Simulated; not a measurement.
# The band structure of NbTe₂, by shell

NbTe₂ (space group P3̄m1, No. 164), with a = 3.720 Å and c = 7.148 Å. Computed with LDA (a plane-wave cutoff of 708 eV and 12 × 12 × 4 k-points). The size of the dots shows how much of each state lies on each shell, as shares of the weight projected on atoms.

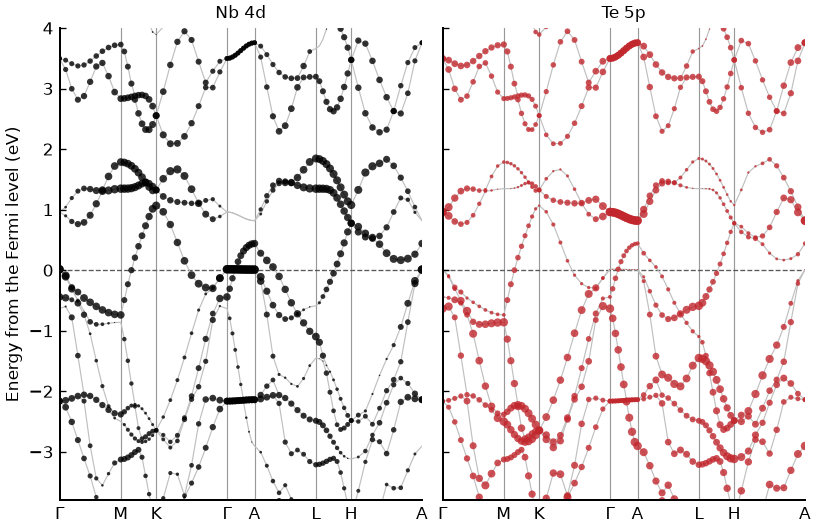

Within 0.3 eV of the Fermi level the states on these lines have 84 % of their weight on Nb 4d and 16 % on Te 5p. Spin–orbit coupling is left out; with Te in the crystal it would split and shift some of these bands, gaps included. The run says nothing on whether this crystal structure is the stable one.

Measured cost: 16 s on 4 threads of Arm Neoverse V1, shared host (SCF and bands, LDA, NbTe2, 3 atoms, k-mesh 12×12×4, cutoff 708 eV).
